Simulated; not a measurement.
# BSi (doublet): one geometry, many settings

What do other methods and options give for BSi (doublet) at this geometry, and how long do they take?

The runs use an electronic-structure code, Gaussian basis; the settings change from run to run.

16 further runs of the same task are left out: 5 that didn't finish, 11 set aside as unsound or not needed.

### Step 1. The system

The geometry is a PBE0/def2-TZVP stationary point (not a proven minimum).

2 atoms, charge 0, spin multiplicity 2.

Atoms are counted from 1 here; the program's logs count them from 0.

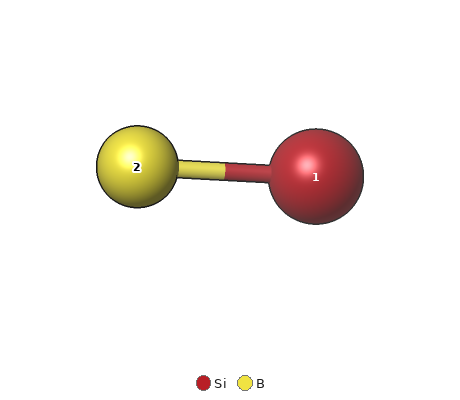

The structure; silicon red, boron yellow; atoms are numbered from 1 in the order of the file.

### Step 2. CISD/cc-pVDZ

in.yaml

```yaml
crystal:
  periodic: [false, false, false]
  atoms:
    - {symbol: Si, position_ang: [0.000000, 0.000000, 0.000000]}
    - {symbol: B, position_ang: [0.000000, 0.000000, 1.919159]}
basis:
  gaussian: {orbitals: cc-pVDZ}
magnetization: {spin_polarized: false, initial_magnetization: 1}
correlation: {active_space: {ras: {orbitals: [9, 1, 22], electrons: 19, max_holes: 2, max_particles: 2}, fixed_orbitals: true}}
accuracy: high
```

On the command line:

```console
dft run in.yaml --threads 1 --pin off --events-out ev --progress --plain --max-ram 2393MiB
```

Standard output:

```text
Functional definition: HF
  name "HF"
  cite "Fock, Z. Phys. 61, 126 (1930) doi:10.1007/BF01340294"
  parent pbe
  exchange = exact_x
  correlation = 0
618 factors; integrals over basis functions are off by at most 3.1e-9 eV
mean field evaluation 1: about -8526.9712 eV, gradient 5.3e0 eV
mean field evaluation 2: about -8527.0646 eV, gradient 5.5e0 eV
mean field evaluation 4: about -8527.3443 eV, gradient 1.5e0 eV
mean field evaluation 8: about -8527.4096 eV, gradient 1.5e-1 eV
mean field evaluation 16: about -8527.4100 eV, gradient 1.5e-8 eV
mean field evaluation 32: about -8527.7411 eV, gradient 3.4e-3 eV
mean field evaluation 64: about -8527.3798 eV, gradient 1.2e0 eV
mean field evaluation 96: about -8527.4100 eV, gradient 2.8e-2 eV
mean field evaluation 128: about -8526.4167 eV, gradient 1.4e1 eV
mean field evaluation 160: about -8527.4100 eV, gradient 4.9e-2 eV
mean field evaluation 192: about -8527.0566 eV, gradient 5.5e0 eV
mean field evaluation 224: about -8527.4100 eV, gradient 7.1e-3 eV
mean field -8528.17999667 eV, -313.4048342696 hartree, gradient 2.6e-8 eV, S^2 0.750000; 15 other end points of the search recorded, 0 dependent functions left out
reference -8528.17999667 eV, -313.4048342696 hartree; 10, 9 occupied and 22, 23 virtual orbitals, 618 factors
state -8532.36227727 eV, -313.5585302468 hartree
Total energy: -8532.36227727 eV, -313.5585302468 hartree
```

Run time: 9 s. Hardware: 1 thread of Intel Xeon Platinum 8175M at 2.50GHz, shared host.

From the report: 27,309 determinants.

### Step 3. CASCI(3,8)/cc-pVDZ

in.yaml

```yaml
crystal:
  periodic: [false, false, false]
  atoms:
    - {symbol: Si, position_ang: [0.000000, 0.000000, 0.000000]}
    - {symbol: B, position_ang: [0.000000, 0.000000, 1.919159]}
basis:
  gaussian: {orbitals: cc-pVDZ}
magnetization: {spin_polarized: false, initial_magnetization: 1}
correlation: {active_space: {window: {electrons: 3, orbitals: 8}, fixed_orbitals: true, states: [{multiplicity: 2, weights: [0.5, 0.5, 0.5]}]}}
```

Same command.

Standard output:

```text
Functional definition: HF
  name "HF"
  cite "Fock, Z. Phys. 61, 126 (1930) doi:10.1007/BF01340294"
  parent pbe
  exchange = exact_x
  correlation = 0
576 factors; integrals over basis functions are off by at most 1.0e-7 eV
mean field evaluation 1: about -8526.9761 eV, gradient 5.3e0 eV
mean field evaluation 2: about -8527.0647 eV, gradient 5.5e0 eV
mean field evaluation 4: about -8527.3441 eV, gradient 1.5e0 eV
mean field evaluation 8: about -8527.4095 eV, gradient 1.5e-1 eV
mean field evaluation 16: about -8527.4687 eV, gradient 1.1e0 eV
mean field evaluation 32: about -8527.7411 eV, gradient 1.0e-4 eV
mean field evaluation 64: about -8527.4100 eV, gradient 1.5e-6 eV
mean field evaluation 96: about -8527.4088 eV, gradient 1.5e-1 eV
mean field evaluation 128: about -8528.1229 eV, gradient 1.9e0 eV
mean field evaluation 160: about -8527.7552 eV, gradient 1.2e0 eV
mean field evaluation 192: about -8527.6746 eV, gradient 1.3e-2 eV
mean field evaluation 224: about -8528.1800 eV, gradient 1.6e-6 eV
mean field -8528.17999665 eV, -313.4048342688 hartree, gradient 1.4e-6 eV, S^2 0.750000; 15 other end points of the search recorded, 0 dependent functions left out
reference -8528.17999665 eV, -313.4048342688 hartree; 10, 9 occupied and 22, 23 virtual orbitals, 576 factors
state -8528.84139506 eV, -313.4291402120 hartree
state -8528.80916672 eV, -313.4279558426 hartree
state -8528.76368623 eV, -313.4262844654 hartree
Total energy: -8528.80474934 eV, -313.4277935067 hartree
```

Run time: 1.1 s. Hardware: 1 thread of Intel Xeon Platinum 8175M at 2.50GHz, shared host.

From the report: 64 determinants; active occupations (of the averaged states) 1.15, 1.00, 0.77, 0.05, 0.03, 0.00, 0.00, 0.00.

### Step 4. BCCD/cc-pVDZ

in.yaml

```yaml
crystal:
  periodic: [false, false, false]
  atoms:
    - {symbol: Si, position_ang: [0.000000, 0.000000, 0.000000]}
    - {symbol: B, position_ang: [0.000000, 0.000000, 1.919159]}
basis:
  gaussian: {orbitals: cc-pVDZ}
magnetization: {spin_polarized: false, initial_magnetization: 1}
hamiltonian: {xc: {name: B3LYP}}
correlation: {method: bccd, electrons: outside_noble_gas}
scf: {lower_state_search: full}
output: {forces: true}
```

The command is unchanged.

Standard output:

```text
Functional definition: B3LYP
  name "B3LYP"
  cite "Stephens, Devlin, Chabalowski & Frisch, J. Phys. Chem. 98, 11623 (1994) doi:10.1021/j100096a001"
  cite "Becke, Phys. Rev. A 38, 3098 (1988) doi:10.1103/PhysRevA.38.3098"
  cite "Lee, Yang & Parr, Phys. Rev. B 37, 785 (1988) doi:10.1103/PhysRevB.37.785"
  cite "Vosko, Wilk & Nusair, Can. J. Phys. 58, 1200 (1980) doi:10.1139/p80-159"
  parameter a0 = 0.2
  parameter ax = 0.72
  parameter ac = 0.81
  exchange = (1 - a0 - ax)*slater_x + ax*b88_x + a0*exact_x
  correlation = (1 - ac)*vwn_rpa_c + ac*lyp_c
318 factors; integrals over basis functions are off by at most 1.1e-3 eV
mean field evaluation 1: about -8547.1288 eV, gradient 1.2e1 eV
mean field evaluation 2: about -8547.1670 eV, gradient 1.2e1 eV
mean field evaluation 4: about -8547.1199 eV, gradient 1.2e1 eV
mean field evaluation 8: about -8547.8676 eV, gradient 1.5e-1 eV
mean field evaluation 16: about -8547.8677 eV, gradient 3.7e-5 eV
mean field evaluation 32: about -8547.8711 eV, gradient 1.9e-1 eV
mean field evaluation 64: about -8547.8651 eV, gradient 5.9e-1 eV
mean field evaluation 96: about -8547.1473 eV, gradient 1.3e-4 eV
mean field evaluation 128: about -8547.2134 eV, gradient 9.8e-1 eV
mean field evaluation 160: about -8547.9219 eV, gradient 6.4e-2 eV
mean field evaluation 192: about -8547.8677 eV, gradient 5.1e-3 eV
mean field evaluation 224: about -8547.8677 eV, gradient 4.1e-4 eV
mean field evaluation 256: about -8547.8416 eV, gradient 3.7e-1 eV
mean field evaluation 288: about -8514.0266 eV, gradient 1.5e2 eV
mean field -8547.92259538 eV, -314.1303613903 hartree, gradient 1.8e-6 eV, S^2 0.750000; 20 other end points of the search recorded, 0 dependent functions left out
mean field evaluation 320: about -8527.4672 eV, gradient 1.5e-1 eV
mean field evaluation 352: about -8529.2465 eV, gradient 1.1e-3 eV
unrestricted determinant -8529.24646191 eV, -313.4440261443 hartree, S^2 1.7752
6 core orbitals not correlated: weight in the atoms' cores, before any rotation towards them, 1.000 or more for the frozen orbitals, at most 0.000 for the correlated occupied ones
reference -8527.88508521 eV, -313.3939964732 hartree; 4, 3 occupied and 22, 23 virtual orbitals, 318 factors
second order -3.59997326 eV of doubles, -0.21820330 eV of singles
cycle   1  -4.22768792 eV  change   -4.1e-1 eV  update   8.9e-2
cycle   2  -4.44267453 eV  change   -2.1e-1 eV  update   4.0e-2
cycle   3  -4.54480490 eV  change   -1.0e-1 eV  update   2.4e-2
cycle   4  -4.55718147 eV  change   -1.2e-2 eV  update   1.2e-2
cycle   5  -4.56200874 eV  change   -4.8e-3 eV  update   7.1e-3
cycle   6  -4.56198323 eV  change    2.6e-5 eV  update   4.4e-3
cycle   7  -4.56196297 eV  change    2.0e-5 eV  update   2.3e-3
cycle   8  -4.56250543 eV  change   -5.4e-4 eV  update   1.2e-3
cycle   9  -4.56239348 eV  change    1.1e-4 eV  update   6.3e-4
cycle  10  -4.56253575 eV  change   -1.4e-4 eV  update   3.0e-4
cycle  11  -4.56258738 eV  change   -5.2e-5 eV  update   1.5e-4
cycle  12  -4.56261903 eV  change   -3.2e-5 eV  update   6.9e-5
cycle  13  -4.56259422 eV  change    2.5e-5 eV  update   4.1e-5
cycle  14  -4.56257753 eV  change    1.7e-5 eV  update   2.2e-5
cycle  15  -4.56258472 eV  change   -7.2e-6 eV  update   1.1e-5
cycle  16  -4.56258397 eV  change    7.5e-7 eV  update   5.9e-6
cycle  17  -4.56258585 eV  change   -1.9e-6 eV  update   3.2e-6
cycle  18  -4.56258571 eV  change    1.4e-7 eV  update   2.1e-6
cycle  19  -4.56258570 eV  change    1.5e-8 eV  update   1.3e-6
cycle  20  -4.56258643 eV  change   -7.4e-7 eV  update   6.7e-7
cycle  21  -4.56258674 eV  change   -3.0e-7 eV  update   2.9e-7
cycle  22  -4.56258682 eV  change   -8.5e-8 eV  update   1.8e-7
cycle  23  -4.56258675 eV  change    6.9e-8 eV  update   1.6e-7
cycle  24  -4.56258667 eV  change    8.6e-8 eV  update   1.4e-7
cycle   1  -4.56258646 eV  update   1.8e-7
cycle   2  -4.56258646 eV  change    8.0e-9 eV  update   1.6e-7
cycle   3  -4.56258649 eV  change   -3.5e-8 eV  update   1.7e-7
cycle   4  -4.56258650 eV  change   -1.1e-8 eV  update   1.5e-7
cycle   5  -4.56258643 eV  change    7.4e-8 eV  update   1.1e-7
cycle   6  -4.56258638 eV  change    4.4e-8 eV  update   7.3e-8
cycle   7  -4.56258636 eV  change    2.2e-8 eV  update   4.1e-8
cycle   8  -4.56258636 eV  change   -2.8e-9 eV  update   1.8e-8
the calculation of the forces begins
Total energy: -8532.44767157 eV, -313.5616684294 hartree
Atom 0 at     0.000000     0.000000     0.000000 Å, force    -0.000000     0.000000    -0.929324 eV/Å
Atom 1 at     0.000000     0.000000     1.919159 Å, force     0.000000    -0.000000     0.929324 eV/Å
Dipole moment:     0.000000     0.000000    -0.111100 e Å
```

It took 11 s on 1 thread of Intel Xeon Platinum 8175M at 2.50GHz, shared host.

From the report: correlation -4.5626 eV; largest double amplitude 0.15.

### Step 5. CCSDT on ROHF/def2-SVP

in.yaml

```yaml
crystal:
  periodic: [false, false, false]
  atoms:
    - {symbol: Si, position_ang: [0.000000, 0.000000, 0.000000]}
    - {symbol: B, position_ang: [0.000000, 0.000000, 1.919159]}
basis:
  gaussian: {orbitals: def2-SVP}
magnetization: {spin_polarized: false, initial_magnetization: 1}
correlation: {method: ccsdt, electrons: valence, diis_vectors: 4}
scf: {omitted_lower_state_checks: [cluster_reference]}
output: {forces: true}
```

Launched as before.

Standard output:

```text
Functional definition: HF
  name "HF"
  cite "Fock, Z. Phys. 61, 126 (1930) doi:10.1007/BF01340294"
  parent pbe
  exchange = exact_x
  correlation = 0
these checks for a lower state are left out or cut short: cluster_reference
498 factors; integrals over basis functions are off by at most 1.6e-7 eV
mean field evaluation 1: about -8523.7425 eV, gradient 5.1e0 eV
mean field evaluation 2: about -8523.7462 eV, gradient 5.1e0 eV
mean field evaluation 4: about -8523.9985 eV, gradient 1.6e0 eV
mean field evaluation 8: about -8524.0684 eV, gradient 4.4e-1 eV
mean field evaluation 16: about -8524.0755 eV, gradient 2.2e-6 eV
mean field evaluation 32: about -8524.4304 eV, gradient 1.6e-4 eV
mean field evaluation 64: about -8521.3934 eV, gradient 6.0e0 eV
mean field evaluation 96: about -8524.0755 eV, gradient 1.5e-4 eV
mean field evaluation 128: about -8518.2179 eV, gradient 8.4e0 eV
mean field evaluation 160: about -8524.4150 eV, gradient 1.0e0 eV
mean field evaluation 192: about -8524.0690 eV, gradient 4.2e-1 eV
mean field -8524.90246662 eV, -313.2843872619 hartree, gradient 3.8e-6 eV, S^2 0.750000; 15 other end points of the search recorded, 0 dependent functions left out
6 core orbitals not correlated: weight in the atoms' cores, before any rotation towards them, 1.000 or more for the frozen orbitals, at most 0.000 for the correlated occupied ones
reference -8524.90246662 eV, -313.2843872619 hartree; 4, 3 occupied and 22, 23 virtual orbitals, 498 factors
second order -3.24793677 eV of doubles, -0.04989896 eV of singles
cycle   1  -3.86246501 eV  change   -5.6e-1 eV  update   1.0e-1
cycle   2  -4.32574973 eV  change   -4.6e-1 eV  update   5.6e-2
cycle   3  -4.51102698 eV  change   -1.9e-1 eV  update   3.5e-2
cycle   4  -4.50787284 eV  change    3.2e-3 eV  update   1.7e-2
cycle   5  -4.53228258 eV  change   -2.4e-2 eV  update   1.3e-2
cycle   6  -4.53269752 eV  change   -4.1e-4 eV  update   9.9e-3
cycle   7  -4.53840024 eV  change   -5.7e-3 eV  update   9.0e-3
cycle   8  -4.54411781 eV  change   -5.7e-3 eV  update   8.4e-3
cycle   9  -4.55423589 eV  change   -1.0e-2 eV  update   8.0e-3
cycle  10  -4.56642287 eV  change   -1.2e-2 eV  update   7.2e-3
cycle  11  -4.57230263 eV  change   -5.9e-3 eV  update   6.3e-3
cycle  12  -4.58409694 eV  change   -1.2e-2 eV  update   5.4e-3
cycle  13  -4.59188238 eV  change   -7.8e-3 eV  update   4.1e-3
cycle  14  -4.59843857 eV  change   -6.6e-3 eV  update   3.2e-3
cycle  15  -4.60251242 eV  change   -4.1e-3 eV  update   2.2e-3
cycle  16  -4.60473980 eV  change   -2.2e-3 eV  update   1.6e-3
cycle  17  -4.60619740 eV  change   -1.5e-3 eV  update   1.1e-3
cycle  18  -4.60718466 eV  change   -9.9e-4 eV  update   7.1e-4
cycle  19  -4.60768781 eV  change   -5.0e-4 eV  update   5.3e-4
cycle  20  -4.60817384 eV  change   -4.9e-4 eV  update   4.3e-4
cycle  21  -4.60833607 eV  change   -1.6e-4 eV  update   3.6e-4
cycle  22  -4.60837289 eV  change   -3.7e-5 eV  update   3.3e-4
cycle  23  -4.60851280 eV  change   -1.4e-4 eV  update   3.1e-4
cycle  24  -4.60853052 eV  change   -1.8e-5 eV  update   2.9e-4
cycle  25  -4.60873700 eV  change   -2.1e-4 eV  update   2.7e-4
cycle  26  -4.60893377 eV  change   -2.0e-4 eV  update   2.4e-4
cycle  27  -4.60929996 eV  change   -3.7e-4 eV  update   2.2e-4
cycle  28  -4.60977057 eV  change   -4.7e-4 eV  update   1.8e-4
cycle  29  -4.61004075 eV  change   -2.7e-4 eV  update   1.4e-4
cycle  30  -4.61025815 eV  change   -2.2e-4 eV  update   1.1e-4
cycle  31  -4.61032278 eV  change   -6.5e-5 eV  update   8.2e-5
cycle  32  -4.61034134 eV  change   -1.9e-5 eV  update   6.9e-5
cycle  33  -4.61033006 eV  change    1.1e-5 eV  update   5.8e-5
cycle  34  -4.61033070 eV  change   -6.4e-7 eV  update   4.8e-5
cycle  35  -4.61035000 eV  change   -1.9e-5 eV  update   4.3e-5
cycle  36  -4.61036695 eV  change   -1.7e-5 eV  update   3.8e-5
cycle  37  -4.61038991 eV  change   -2.3e-5 eV  update   3.5e-5
cycle  38  -4.61041390 eV  change   -2.4e-5 eV  update   3.3e-5
cycle  39  -4.61046124 eV  change   -4.7e-5 eV  update   3.1e-5
cycle  40  -4.61049004 eV  change   -2.9e-5 eV  update   2.7e-5
cycle  41  -4.61052646 eV  change   -3.6e-5 eV  update   2.4e-5
cycle  42  -4.61055214 eV  change   -2.6e-5 eV  update   2.1e-5
cycle  43  -4.61056556 eV  change   -1.3e-5 eV  update   1.7e-5
cycle  44  -4.61057879 eV  change   -1.3e-5 eV  update   1.4e-5
cycle  45  -4.61059248 eV  change   -1.4e-5 eV  update   1.1e-5
cycle  46  -4.61059951 eV  change   -7.0e-6 eV  update   8.2e-6
cycle  47  -4.61061736 eV  change   -1.8e-5 eV  update   6.8e-6
cycle  48  -4.61062178 eV  change   -4.4e-6 eV  update   4.5e-6
cycle  49  -4.61062486 eV  change   -3.1e-6 eV  update   3.8e-6
cycle  50  -4.61062979 eV  change   -4.9e-6 eV  update   3.3e-6
cycle  51  -4.61063440 eV  change   -4.6e-6 eV  update   2.9e-6
cycle  52  -4.61063689 eV  change   -2.5e-6 eV  update   2.6e-6
cycle  53  -4.61063793 eV  change   -1.0e-6 eV  update   2.6e-6
cycle  54  -4.61064016 eV  change   -2.2e-6 eV  update   2.5e-6
cycle  55  -4.61064420 eV  change   -4.0e-6 eV  update   2.2e-6
cycle  56  -4.61064703 eV  change   -2.8e-6 eV  update   2.0e-6
cycle  57  -4.61064975 eV  change   -2.7e-6 eV  update   1.8e-6
cycle  58  -4.61064560 eV  change    4.1e-6 eV  update   1.4e-6
cycle  59  -4.61064601 eV  change   -4.1e-7 eV  update   1.1e-6
cycle  60  -4.61064530 eV  change    7.1e-7 eV  update   7.3e-7
cycle  61  -4.61064579 eV  change   -4.9e-7 eV  update   4.9e-7
cycle  62  -4.61064638 eV  change   -5.9e-7 eV  update   3.3e-7
cycle  63  -4.61064714 eV  change   -7.6e-7 eV  update   2.5e-7
cycle  64  -4.61064787 eV  change   -7.3e-7 eV  update   1.9e-7
WARN: these amplitudes may be one of several solutions (largest doubles amplitude 0.59, level shift 0.00 eV)
the calculation of the forces begins
Total energy: -8529.51311449 eV, -313.4538254459 hartree
Atom 0 at     0.000000     0.000000     0.000000 Å, force    -0.000000     0.000000    -0.609539 eV/Å
Atom 1 at     0.000000     0.000000     1.919159 Å, force     0.000000     0.000000     0.609539 eV/Å
Dipole moment:     0.000000     0.000000    -0.105027 e Å
Checks for a lower state left out: cluster_reference
```

It took 25 s on 1 thread of Intel Xeon Platinum 8175M at 2.50GHz, shared host.

From the report: correlation -4.6106 eV; T1 0.046; largest double amplitude 0.59. The report flags that the cluster equations may have other roots.

### Step 6. The runs in one table

Where basis and cores are those of an earlier FCI/cc-pVDZ run (-8533.0113 eV), and the state is the same kind, the miss against it is given. † marks a result that the program doubts.

```
                                      level         correlated  functions  energy (eV)  from FCI (meV)   time
                               CISD/cc-pVDZ                all         32   -8532.3623                    9 s
CASCI(3,8)/cc-pVDZ (mean of several states)                            32   -8528.8047                  1.1 s
           BCCD/cc-pVDZ (on B3LYP orbitals)  outside noble gas         32   -8532.4477           563.6   11 s
                   CCSDT on ROHF/def2-SVP †            valence         32   -8529.5131                   25 s
```

### Step 7. Summary of results

| quantity | value |
| --- | --- |
| runs | 4 |
| quickest | CASCI(3,8)/cc-pVDZ (mean of several states), 1.1 s |
| slowest | CCSDT on ROHF/def2-SVP †, 25 s |

In words: Total energies in different bases, with other cores or another treatment of relativity can't be set against each other. CCSDT on ROHF/def2-SVP † took 22 times as long as CASCI(3,8)/cc-pVDZ (mean of several states); the jobs differ in more than the method. Cores frozen from Kohn-Sham orbitals shift the total energy.
